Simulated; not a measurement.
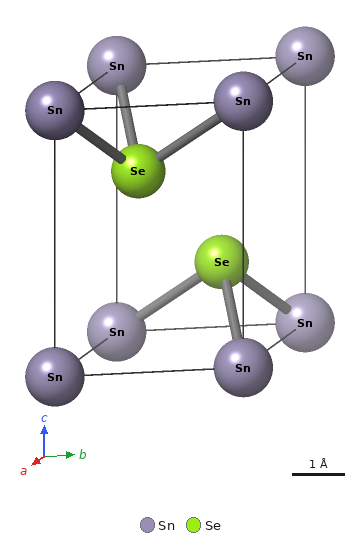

**Figure 1.** The starting structure (ball-and-stick view of the cell of the calculation, seen slightly off an axis). Near neighbours in the crystal (not all of them lie inside the picture): Sn has 6 Se at 2.69 Å; Se has 3 Sn at 2.69 Å.

# Geometry relaxation, with input and output: SnSe2 (part 1 of 2)

- system: SnSe2 (P-3m1, 3 atoms in the cell)
- method: DFT PBE+D3(BJ), scalar-relativistic, plane waves, PAW, no spin polarisation

The structure derives from an entry of the Crystallography Open Database. It belongs to a series of runs on one base structure; here: relaxed at 15 GPa.

## What the program printed
```
band count auto-derived: 29 (N_el = 46.0; filled up to band 23; 28 by the electrons, moments and atoms)
Engine: dft, x86_64-unknown-linux-gnu
Pseudopotentials: kind: paw
Pseudopotential: Sn, paw, valence charge 14, recommended cutoff 420 eV (normal), Sn.paw
Pseudopotential: Se, paw, valence charge 16, recommended cutoff 420 eV (normal), Se.paw
Functional definition: PBE
  parameter kappa = 0.804
  parameter beta = 0.06672455060314922
  exchange = pbe_x(kappa = kappa, mu = beta*pi^2/3)
  correlation = pbe_c(beta = beta)
Crystal: 3 atoms, lattice volume = 65.812 Å³
Basis set: ecut = 420 eV, 1277 PW (Γ), exchange–correlation on 54×54×72 points (8 copies of the dense FFT grid, shifted against one another)
Bands: 29, of which v1, the nominal top of the filled ones, is band 23 counted from 1 (22 counted from 0)
Symmetry: 12 space group operations
Space group: P-3m1 (ITA 164), of the structure as read, at distance tolerance 4.0e-5 Å
k-points: 131 of 1152
Non-local potential: Sn, projectors of the file, l = 0: 2, l = 1: 2, l = 2: 2, l = 3: 2
Non-local potential: Se, projectors of the file, l = 0: 2, l = 1: 2, l = 2: 3, l = 3: 1
PAW form: soft (Blöchl's): semilocal exchange-correlation on the pseudo side does not see the compensation charge
PAW one-centre angular grid: Sn, 590 points (default); XC on 64 Gauss nodes
PAW one-centre angular grid: Se, 590 points (default); XC on 64 Gauss nodes
Initial density: superposition of atomic densities (neutral atoms: chi_scale 0, normalization atom), corrected by the library's trained network
Initial wavefunctions: pseudopotential atomic-orbital guess
Functional: x = pbe(κ = 0.804, μ = 0.2195149727645171), c = pbe(β = 0.06672455060314922)
SCF iter   1: F=—  HF=-16964.219720 eV  |F-HF|=—  |Δ(HF+E_count)|=         —  Δρ=2.10e-3  dr2=2.87e-3  ethr=1.77e-3  ⟨swp⟩=6.4  Hψ=16470  notcnv=0
preconditioner: auto → LDOS  [metal: Δε(μ)=0.032 eV  Ē_g=16.978 eV  σ=0.150 eV  W_gap=0.05  n_scr=22 (ndim 8)  ℏωp=23.3 eV  f_vac=0.011  D(μ)=0.66/eV (n_scr^D=2)  β→1.0]
SCF iter   2: F=—  HF=-16964.218407 eV  |F-HF|=—  |Δ(HF+E_count)|=   1.31e-3  Δρ=8.81e-4  dr2=7.38e-4  ethr=6.25e-6  ⟨swp⟩=3.0  Hψ=8199  notcnv=0
SCF iter   3: F=—  HF=-16964.218087 eV  |F-HF|=—  |Δ(HF+E_count)|=   3.20e-4  Δρ=1.78e-4  dr2=4.04e-5  ethr=1.60e-6  ⟨swp⟩=2.0  Hψ=6806  notcnv=0
SCF iter   4: F=—  HF=-16964.218086 eV  |F-HF|=—  |Δ(HF+E_count)|=   1.29e-6  Δρ=4.35e-5  dr2=2.22e-6  ethr=8.79e-8  ⟨swp⟩=2.0  Hψ=6804  notcnv=0
SCF iter   5: F=—  HF=-16964.218086 eV  |F-HF|=—  |Δ(HF+E_count)|=   1.80e-8  Δρ=1.44e-5  dr2=2.02e-7  ethr=4.83e-9  ⟨swp⟩=2.0  Hψ=5499  notcnv=0
SCF iter   6: F=-16964.218086 eV  HF=-16964.218086 eV  |F-HF|=2.15e-9  |Δ(HF+E_count)|=   2.57e-8  Δρ=4.05e-6  dr2=1.37e-8  ethr=2.17e-10  ⟨swp⟩=5.5  Hψ=16111  notcnv=0
SCF 1 converged in 6 iterations: F = -16964.218086 eV  dr2 = 1.37e-8
  greatest PAW one-centre occupation: 1.000 electrons in one spin orbital (limit 2), on the Se atom at site 2 (counted from 0), in its partial waves of l = 2
relax step   1: F+E_penalty+E_count = -16964.21808570 eV  Δ(F+E_penalty+E_count) = +0.000e0 eV  max|allowed force component| = 4.891e-5 eV/Å  Δτ_max = 0.0000 Å  P = +8.001 GPa  Ω = 65.812 Å³  (6 SCF iters, dr2 threshold 1.00e-7 eV, accepted)
Crystal: 3 atoms, lattice volume = 56.480 Å³
Basis set: ecut = 420 eV, 1091 PW (Γ), exchange–correlation on 54×54×72 points (8 copies of the dense FFT grid, shifted against one another)
Initial density: handed on by an earlier stage of this run
Initial wavefunctions: those handed on with the density
iter 1 solved again at ethr=3.22e-4 eV; its pass at ethr=3.10e-3 eV (dr2=1.48e-1 eV) is discarded
SCF iter   1: F=—  HF=-16963.307211 eV  |F-HF|=—  |Δ(HF+E_count)|=         —  Δρ=9.80e-3  dr2=1.47e-1  ethr=3.22e-4  ⟨swp⟩=1.0  Hψ=19577  notcnv=0
preconditioner: auto → Kerker (q_TF=auto, 2.637 Å⁻¹)  [metal: Δε(μ)=0.010 eV  Ē_g=17.697 eV  σ=0.150 eV  W_gap=0.02  n_scr=22 (ndim 8)  ℏωp=25.2 eV  f_vac=0.000  D(μ)=0.82/eV (n_scr^D=2)]
SCF iter   2: F=—  HF=-16963.282634 eV  |F-HF|=—  |Δ(HF+E_count)|=   2.46e-2  Δρ=5.75e-3  dr2=5.88e-2  ethr=3.19e-4  ⟨swp⟩=2.0  Hψ=4381  notcnv=0
SCF iter   3: F=—  HF=-16963.269494 eV  |F-HF|=—  |Δ(HF+E_count)|=   1.31e-2  Δρ=1.63e-3  dr2=3.43e-3  ethr=1.28e-4  ⟨swp⟩=2.0  Hψ=5142  notcnv=0
SCF iter   4: F=—  HF=-16963.269205 eV  |F-HF|=—  |Δ(HF+E_count)|=   2.89e-4  Δρ=6.62e-4  dr2=3.72e-4  ethr=7.46e-6  ⟨swp⟩=2.5  Hψ=5610  notcnv=0
SCF iter   5: F=—  HF=-16963.269203 eV  |F-HF|=—  |Δ(HF+E_count)|=   1.84e-6  Δρ=2.13e-4  dr2=5.38e-5  ethr=8.08e-7  ⟨swp⟩=2.0  Hψ=6823  notcnv=0
SCF iter   6: F=—  HF=-16963.269199 eV  |F-HF|=—  |Δ(HF+E_count)|=   3.63e-6  Δρ=1.32e-4  dr2=1.34e-5  ethr=1.17e-7  ⟨swp⟩=2.0  Hψ=6823  notcnv=0
SCF iter   7: F=—  HF=-16963.269203 eV  |F-HF|=—  |Δ(HF+E_count)|=   4.10e-6  Δρ=3.38e-5  dr2=1.10e-6  ethr=2.91e-8  ⟨swp⟩=2.0  Hψ=4953  notcnv=0
SCF iter   8: F=-16963.269204 eV  HF=-16963.269204 eV  |F-HF|=2.11e-8  |Δ(HF+E_count)|=   4.68e-7  Δρ=1.08e-5  dr2=9.89e-8  ethr=6.52e-10  ⟨swp⟩=6.1  Hψ=15355  notcnv=0
SCF 2 converged in 8 iterations: F = -16963.269204 eV  dr2 = 9.89e-8
relax step   2: F+E_penalty+E_count = -16963.26920384 eV  Δ(F+E_penalty+E_count) = +9.489e-1 eV  max|allowed force component| = 1.970e-1 eV/Å  Δτ_max = 0.0984 Å  P = +26.750 GPa  Ω = 56.480 Å³  energy of the carried Pulay correction = +2.769e-3 eV  (8 SCF iters, dr2 threshold 3.00e-7 eV, rejected (line search))
Crystal: 3 atoms, lattice volume = 62.101 Å³
Basis set: ecut = 420 eV, 1229 PW (Γ), exchange–correlation on 54×54×72 points (8 copies of the dense FFT grid, shifted against one another)
iter 1 solved again at ethr=1.68e-4 eV; its pass at ethr=3.10e-3 eV (dr2=7.71e-2 eV) is discarded
SCF iter   1: F=—  HF=-16963.987965 eV  |F-HF|=—  |Δ(HF+E_count)|=         —  Δρ=6.55e-3  dr2=7.47e-2  ethr=1.68e-4  ⟨swp⟩=1.0  Hψ=19927  notcnv=0
preconditioner: auto → LDOS  [metal: Δε(μ)=0.023 eV  Ē_g=17.117 eV  σ=0.150 eV  W_gap=0.04  n_scr=22 (ndim 8)  ℏωp=24.0 eV  f_vac=0.011  D(μ)=0.69/eV (n_scr^D=2)  β→1.0]
SCF iter   2: F=—  HF=-16963.992899 eV  |F-HF|=—  |Δ(HF+E_count)|=   4.93e-3  Δρ=6.52e-3  dr2=8.58e-2  ethr=1.62e-4  ⟨swp⟩=2.1  Hψ=7628  notcnv=0
preconditioner: auto → Kerker (q_TF=auto, 2.595 Å⁻¹)  [metal: Δε(μ)=0.012 eV  Ē_g=17.265 eV  σ=0.150 eV  W_gap=0.02  n_scr=22 (ndim 8)  ℏωp=24.0 eV  f_vac=0.007  D(μ)=0.74/eV (n_scr^D=2)  β→0.5]
SCF iter   3: F=—  HF=-16963.969732 eV  |F-HF|=—  |Δ(HF+E_count)|=   2.32e-2  Δρ=1.39e-3  dr2=1.08e-3  ethr=1.62e-4  ⟨swp⟩=2.0  Hψ=5451  notcnv=0  defer=9
SCF iter   4: F=—  HF=-16963.970086 eV  |F-HF|=—  |Δ(HF+E_count)|=   3.54e-4  Δρ=2.65e-4  dr2=5.92e-5  ethr=2.34e-6  ⟨swp⟩=2.0  Hψ=4950  notcnv=0  defer=9
SCF iter   5: F=—  HF=-16963.970109 eV  |F-HF|=—  |Δ(HF+E_count)|=   2.29e-5  Δρ=9.43e-5  dr2=7.35e-6  ethr=1.29e-7  ⟨swp⟩=2.0  Hψ=6717  notcnv=0  defer=9
SCF iter   6: F=—  HF=-16963.970111 eV  |F-HF|=—  |Δ(HF+E_count)|=   2.50e-6  Δρ=4.32e-5  dr2=1.27e-6  ethr=1.60e-8  ⟨swp⟩=2.0  Hψ=6818  notcnv=0  defer=9
SCF iter   7: F=—  HF=-16963.970112 eV  |F-HF|=—  |Δ(HF+E_count)|=   8.11e-7  Δρ=1.61e-5  dr2=1.83e-7  ethr=2.77e-9  ⟨swp⟩=2.0  Hψ=6797  notcnv=0  defer=9
SCF iter   8: F=—  HF=-16963.970112 eV  |F-HF|=—  |Δ(HF+E_count)|=   1.46e-7  Δρ=5.87e-6  dr2=2.74e-8  ethr=3.98e-10  ⟨swp⟩=2.1  Hψ=6824  notcnv=0  defer=9
SCF iter   9: F=—  HF=-16963.970112 eV  |F-HF|=—  |Δ(HF+E_count)|=   2.57e-8  Δρ=1.97e-6  dr2=3.63e-9  ethr=5.97e-11  ⟨swp⟩=2.0  Hψ=5509  notcnv=0  defer=9
SCF iter  10: F=—  HF=-16963.970112 eV  |F-HF|=—  |Δ(HF+E_count)|=   1.83e-9  Δρ=6.23e-7  dr2=3.92e-10  ethr=7.89e-12  ⟨swp⟩=2.0  Hψ=4840  notcnv=0  defer=9
SCF iter  11: F=—  HF=-16963.970112 eV  |F-HF|=—  |Δ(HF+E_count)|=  1.27e-10  Δρ=1.74e-7  dr2=3.08e-11  ethr=1.00e-12  ⟨swp⟩=2.0  Hψ=4638  notcnv=0  defer=9
SCF iter  12: F=-16963.970112 eV  HF=-16963.970112 eV  |F-HF|=0.00e0  |Δ(HF+E_count)|=  2.18e-11  Δρ=6.13e-8  dr2=2.29e-12  ethr=1.00e-12  ⟨swp⟩=5.7  Hψ=14912  notcnv=0
SCF 3 converged in 12 iterations: F = -16963.970112 eV  dr2 = 2.29e-12
relax step   3: F+E_penalty+E_count = -16963.97011234 eV  Δ(F+E_penalty+E_count) = +2.480e-1 eV  max|allowed force component| = 1.612e-2 eV/Å  Δτ_max = 0.0344 Å  P = +13.863 GPa  Ω = 62.101 Å³  energy of the carried Pulay correction = +1.052e-3 eV  (12 SCF iters, accepted)
Crystal: 3 atoms, lattice volume = 61.510 Å³
iter 1 solved again at ethr=9.09e-7 eV; its pass at ethr=3.10e-3 eV (dr2=4.18e-4 eV) is discarded
SCF iter   1: F=—  HF=-16963.917582 eV  |F-HF|=—  |Δ(HF+E_count)|=         —  Δρ=5.56e-4  dr2=4.02e-4  ethr=9.09e-7  ⟨swp⟩=2.5  Hψ=18856  notcnv=0
preconditioner: auto → Kerker (q_TF=auto, 2.599 Å⁻¹)  [metal: Δε(μ)=0.090 eV  Ē_g=17.247 eV  σ=0.150 eV  W_gap=0.15  n_scr=22 (ndim 8)  ℏωp=24.1 eV  f_vac=0.006  D(μ)=0.73/eV (n_scr^D=2)]
SCF iter   2: F=—  HF=-16963.917521 eV  |F-HF|=—  |Δ(HF+E_count)|=   6.15e-5  Δρ=3.32e-4  dr2=1.64e-4  ethr=8.75e-7  ⟨swp⟩=1.0  Hψ=3799  notcnv=0
SCF iter   3: F=—  HF=-16963.917466 eV  |F-HF|=—  |Δ(HF+E_count)|=   5.45e-5  Δρ=9.66e-5  dr2=1.41e-5  ethr=3.57e-7  ⟨swp⟩=2.0  Hψ=4309  notcnv=0
SCF iter   4: F=—  HF=-16963.917466 eV  |F-HF|=—  |Δ(HF+E_count)|=   4.22e-7  Δρ=3.77e-5  dr2=1.39e-6  ethr=3.06e-8  ⟨swp⟩=2.1  Hψ=4623  notcnv=0
SCF iter   5: F=-16963.917466 eV  HF=-16963.917466 eV  |F-HF|=3.14e-8  |Δ(HF+E_count)|=   3.77e-7  Δρ=1.10e-5  dr2=1.16e-7  ethr=6.52e-10  ⟨swp⟩=6.4  Hψ=17356  notcnv=0
SCF 4 converged in 5 iterations: F = -16963.917466 eV  dr2 = 1.16e-7
relax step   4: F+E_penalty+E_count = -16963.91746616 eV  Δ(F+E_penalty+E_count) = +5.265e-2 eV  max|allowed force component| = 4.153e-2 eV/Å  Δτ_max = 0.0051 Å  P = +15.052 GPa  Ω = 61.510 Å³  energy of the carried Pulay correction = +1.226e-3 eV  (5 SCF iters, dr2 threshold 3.00e-7 eV, accepted)
Crystal: 3 atoms, lattice volume = 61.466 Å³
iter 1 solved again at ethr=8.93e-8 eV; its pass at ethr=3.10e-3 eV (dr2=4.11e-5 eV) is discarded
SCF iter   1: F=—  HF=-16963.913496 eV  |F-HF|=—  |Δ(HF+E_count)|=         —  Δρ=2.22e-4  dr2=4.03e-5  ethr=8.93e-8  ⟨swp⟩=2.3  Hψ=16334  notcnv=0
preconditioner: auto → Kerker (q_TF=auto, 2.600 Å⁻¹)  [metal: Δε(μ)=0.089 eV  Ē_g=17.238 eV  σ=0.150 eV  W_gap=0.15  n_scr=22 (ndim 8)  ℏωp=24.2 eV  f_vac=0.006  D(μ)=0.74/eV (n_scr^D=2)]
SCF iter   2: F=—  HF=-16963.913461 eV  |F-HF|=—  |Δ(HF+E_count)|=   3.53e-5  Δρ=1.20e-4  dr2=1.27e-5  ethr=8.76e-8  ⟨swp⟩=1.0  Hψ=3799  notcnv=0
SCF iter   3: F=—  HF=-16963.913459 eV  |F-HF|=—  |Δ(HF+E_count)|=   2.47e-6  Δρ=2.32e-5  dr2=6.71e-7  ethr=2.77e-8  ⟨swp⟩=2.2  Hψ=5056  notcnv=0
SCF iter   4: F=—  HF=-16963.913459 eV  |F-HF|=—  |Δ(HF+E_count)|=   1.48e-8  Δρ=1.26e-5  dr2=1.26e-7  ethr=2.34e-10  ⟨swp⟩=6.1  Hψ=17397  notcnv=0
SCF iter   5: F=-16963.913459 eV  HF=-16963.913459 eV  |F-HF|=7.57e-9  |Δ(HF+E_count)|=   6.76e-9  Δρ=3.59e-6  dr2=2.12e-8  ethr=2.34e-10  ⟨swp⟩=4.0  Hψ=13385  notcnv=0
SCF 5 converged in 5 iterations: F = -16963.913459 eV  dr2 = 2.12e-8
relax step   5: F+E_penalty+E_count = -16963.91345856 eV  Δ(F+E_penalty+E_count) = +4.008e-3 eV  max|allowed force component| = 1.844e-2 eV/Å  Δτ_max = 0.0028 Å  P = +15.073 GPa  Ω = 61.466 Å³  energy of the carried Pulay correction = +1.239e-3 eV  (5 SCF iters, dr2 threshold 1.08e-7 eV, accepted)
Crystal: 3 atoms, lattice volume = 61.475 Å³
iter 1 solved again at ethr=3.33e-8 eV; its pass at ethr=3.10e-3 eV (dr2=1.53e-5 eV) is discarded
SCF iter   1: F=—  HF=-16963.914403 eV  |F-HF|=—  |Δ(HF+E_count)|=         —  Δρ=1.76e-4  dr2=1.44e-5  ethr=3.33e-8  ⟨swp⟩=2.9  Hψ=18459  notcnv=0
preconditioner: auto → Kerker (q_TF=auto, 2.600 Å⁻¹)  [metal: Δε(μ)=0.084 eV  Ē_g=17.232 eV  σ=0.150 eV  W_gap=0.14  n_scr=22 (ndim 8)  ℏωp=24.1 eV  f_vac=0.006  D(μ)=0.75/eV (n_scr^D=2)]
SCF iter   2: F=—  HF=-16963.914372 eV  |F-HF|=—  |Δ(HF+E_count)|=   3.10e-5  Δρ=9.62e-5  dr2=3.89e-6  ethr=3.13e-8  ⟨swp⟩=1.3  Hψ=3984  notcnv=0
SCF iter   3: F=—  HF=-16963.914372 eV  |F-HF|=—  |Δ(HF+E_count)|=   3.72e-7  Δρ=1.83e-5  dr2=2.26e-7  ethr=8.46e-9  ⟨swp⟩=2.1  Hψ=6729  notcnv=0
SCF iter   4: F=—  HF=-16963.914372 eV  |F-HF|=—  |Δ(HF+E_count)|=   4.37e-8  Δρ=7.58e-6  dr2=3.02e-8  ethr=4.92e-10  ⟨swp⟩=2.0  Hψ=6828  notcnv=0
SCF iter   5: F=-16963.914372 eV  HF=-16963.914372 eV  |F-HF|=2.26e-10  |Δ(HF+E_count)|=   2.00e-9  Δρ=1.45e-6  dr2=1.12e-9  ethr=4.62e-11  ⟨swp⟩=4.2  Hψ=13048  notcnv=0
SCF 6 converged in 5 iterations: F = -16963.914372 eV  dr2 = 1.12e-9
relax step   6: F+E_penalty+E_count = -16963.91437169 eV  Δ(F+E_penalty+E_count) = -9.131e-4 eV  max|allowed force component| = 1.030e-3 eV/Å  Δτ_max = 0.0023 Å  P = +15.008 GPa  Ω = 61.475 Å³  energy of the carried Pulay correction = +1.236e-3 eV  (5 SCF iters, dr2 threshold 2.13e-8 eV, accepted)
Crystal: 3 atoms, lattice volume = 61.478 Å³
iter 1 solved again at ethr=1.02e-9 eV; its pass at ethr=3.10e-3 eV (dr2=4.71e-7 eV) is discarded
SCF iter   1: F=—  HF=-16963.914721 eV  |F-HF|=—  |Δ(HF+E_count)|=         —  Δρ=3.48e-5  dr2=4.76e-7  ethr=1.02e-9  ⟨swp⟩=3.0  Hψ=19179  notcnv=0
preconditioner: auto → Kerker (q_TF=auto, 2.600 Å⁻¹)  [metal: Δε(μ)=0.082 eV  Ē_g=17.231 eV  σ=0.150 eV  W_gap=0.13  n_scr=22 (ndim 8)  ℏωp=24.1 eV  f_vac=0.006  D(μ)=0.75/eV (n_scr^D=2)]
SCF iter   2: F=—  HF=-16963.914693 eV  |F-HF|=—  |Δ(HF+E_count)|=   2.88e-5  Δρ=2.13e-5  dr2=2.06e-7  ethr=1.02e-9  ⟨swp⟩=1.0  Hψ=3799  notcnv=0
SCF iter   3: F=—  HF=-16963.914693 eV  |F-HF|=—  |Δ(HF+E_count)|=   1.33e-8  Δρ=3.48e-6  dr2=1.26e-8  ethr=4.49e-10  ⟨swp⟩=2.1  Hψ=4467  notcnv=0
SCF iter   4: F=—  HF=-16963.914693 eV  |F-HF|=—  |Δ(HF+E_count)|=   3.03e-9  Δρ=1.63e-6  dr2=2.91e-9  ethr=2.74e-11  ⟨swp⟩=2.0  Hψ=6820  notcnv=0
SCF iter   5: F=—  HF=-16963.914693 eV  |F-HF|=—  |Δ(HF+E_count)|=  4.37e-11  Δρ=5.87e-7  dr2=3.37e-10  ethr=6.33e-12  ⟨swp⟩=2.3  Hψ=6202  notcnv=0
SCF iter   6: F=-16963.914693 eV  HF=-16963.914693 eV  |F-HF|=1.09e-11  |Δ(HF+E_count)|=  8.73e-11  Δρ=2.43e-7  dr2=5.40e-11  ethr=1.00e-12  ⟨swp⟩=5.0  Hψ=13662  notcnv=0
SCF 7 converged in 6 iterations: F = -16963.914693 eV  dr2 = 5.40e-11
relax step   7: F+E_penalty+E_count = -16963.91469252 eV  Δ(F+E_penalty+E_count) = -3.208e-4 eV  max|allowed force component| = 2.857e-4 eV/Å  Δτ_max = 0.0003 Å  P = +15.000 GPa  Ω = 61.478 Å³  energy of the carried Pulay correction = +1.235e-3 eV  (6 SCF iters, dr2 threshold 6.63e-11 eV, accepted)
Basis set: ecut = 420 eV, 1229 PW (Γ), exchange–correlation on 50×50×72 points (8 copies of the dense FFT grid, shifted against one another)
Initial wavefunctions: pseudopotential atomic-orbital guess (no wavefunctions were taken with the density)
iter 1 solved again at ethr=1.95e-7 eV; its pass at ethr=3.10e-3 eV (dr2=8.95e-5 eV) is discarded
```

Cost: the PBE+D3(BJ) cell relaxation behind this (3 atoms in its input) needed 2 min (wall time) on one thread of Intel Xeon Platinum 8375C (Ice Lake), with a peak memory of 0.55 GiB. Launch command: `dft run input.yaml --threads 1 --pin off --max-ram 3072MiB --backend cpu --events-out ev --progress --plain --runs-dir out`. The host was shared with other jobs. The program was a development build.
